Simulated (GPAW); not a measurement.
## CsI (Pm-3m): refractive index against wavelength

The refractive index of CsI (Pm-3m) below the direct gap (3.98 eV on the mesh) is read from one computed spectrum, n = √(Re ε).

It takes space group Pm-3m (No. 221, cubic). Conventional cell: a = 4.567 Å, b = 4.567 Å, c = 4.567 Å, α = 90.00°, β = 90.00°, γ = 90.00°. Around Cs on site a lie 8 I at 3.95 Å. I on site b has 8 Cs at 3.95 Å as nearest neighbours.

Method: GPAW 26.7.0, PBE, RPA, k-mesh 8×8×8, local fields up to 60 eV, Lorentzian half width 0.1 eV.

Launch of the response step: `OMP_NUM_THREADS=1 python df.py`. The run took 2.2 min, its band step included, on 1 thread of Arm Neoverse V1 (shared host).

| wavelength (nm) | photon energy E (eV) | n |
| --- | --- | --- |
| 1310 | 0.946 | 1.7559 |
| 1064 | 1.165 | 1.7613 |
| 850 | 1.459 | 1.7705 |
| 700 | 1.771 | 1.7831 |
| 633 | 1.959 | 1.7923 |
| 532 | 2.331 | 1.8147 |
| 450 | 2.755 | ? |

In the single-oscillator model n² − 1 = E₀E_d/(E₀² − E²), so 1/(n² − 1) = E₀/E_d − E²/(E₀E_d) is linear in E².

Working, on the rows shown:

| x = E² (eV²) | y = 1/(n² − 1) |
| --- | --- |
| 0.895757 | 0.480034 |
| 1.35784 | 0.475697 |
| 2.12762 | 0.468456 |
| 3.13716 | 0.458832 |
| 3.83641 | 0.45201 |
| 5.43137 | 0.436084 |

Means: x̄ = 2.7977, ȳ = 0.46185. Σ(x − x̄)(y − ȳ) = -0.1381, Σ(x − x̄)² = 14.27. Slope = -0.1381 / 14.27 = -0.009674; intercept = ȳ − slope · x̄ = 0.48892. Turned back into n, the line misses the rows shown by at most 0.00042.

Task: What does the fit predict for the withheld row, and how well does it do?

Result: At x = 7.5912 the line gives y = 0.41548, that is 1.8458. The run gave 1.8489, so the extrapolation is off by 0.0031, 3 % of the range in the table.

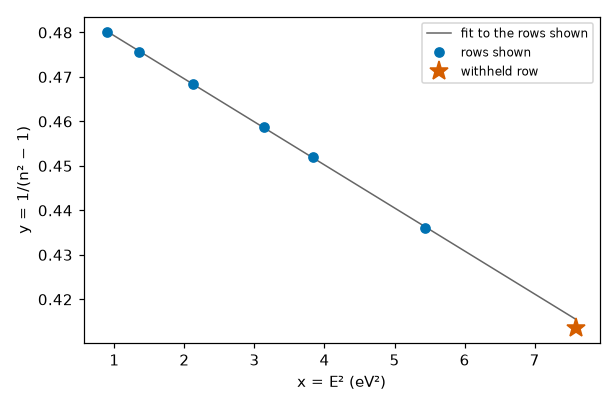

Refitted with all rows, the slope is -0.009915 and the intercept 0.48947. These give E₀ = √(intercept/−slope) = 7.03 eV and E_d = E₀/intercept = 14.4 eV; E₀ is 1.8 times the direct gap. The electronic limit at long wavelengths, without lattice vibrations, is n = √(1 + 1/intercept) = 1.744. Excitons are left out; PBE gaps are as a rule too small. The values come from a sum over the points of one k-mesh and carry its error, which grows as the direct gap shrinks. Spin-orbit coupling is left out.
